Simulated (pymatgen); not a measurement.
# How thermal motion changes the powder pattern of EuAl₄

EuAl₄ (space group I4/mmm, No. 139); a = 4.336 Å and c = 11.192 Å (computed by DFT). The lines were computed for Cu Kα₁ radiation (1.5406 Å) by kinematic theory, once with the atoms at rest and then with B factors that average 1.38 Å², 2.75 Å² and 5.50 Å². Each pattern is scaled to its strongest line; the right panel compares each line with its height for atoms at rest, relative to the line at the lowest angle.

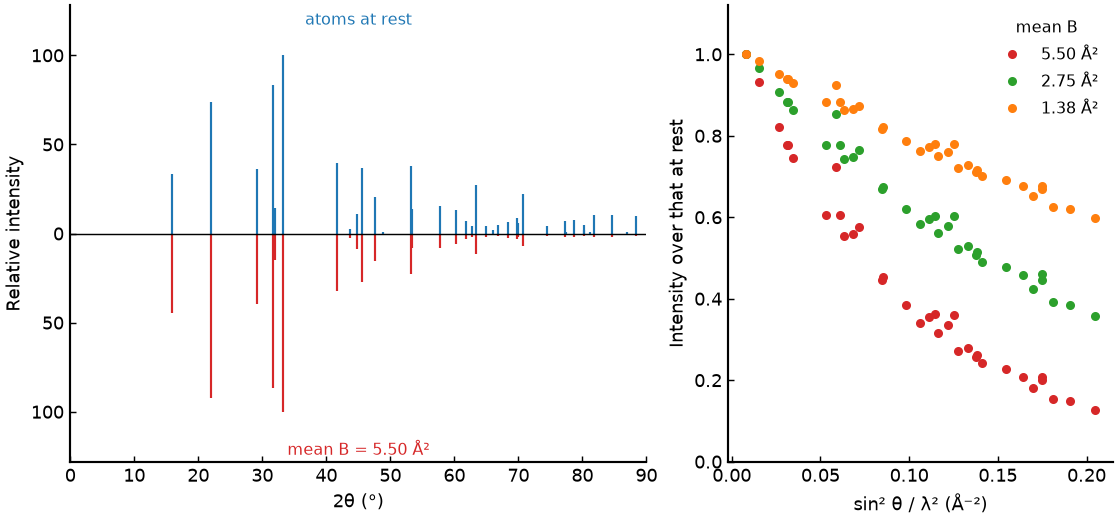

Thermal motion leaves every line where it is and weakens it by exp(−2B sin² θ/λ²), the more the higher the angle. (316) at 88.41°, the line at the highest angle that all runs share, keeps 13 % of its intensity when B averages 5.50 Å², measured against (002) at 15.82°. The formula with that mean B gives 11 %.

Run times and hardware (pymatgen, X-ray powder pattern, EuAl4): 4 runs, 1.5 s each, on 1 thread of Arm Neoverse V1, shared host.
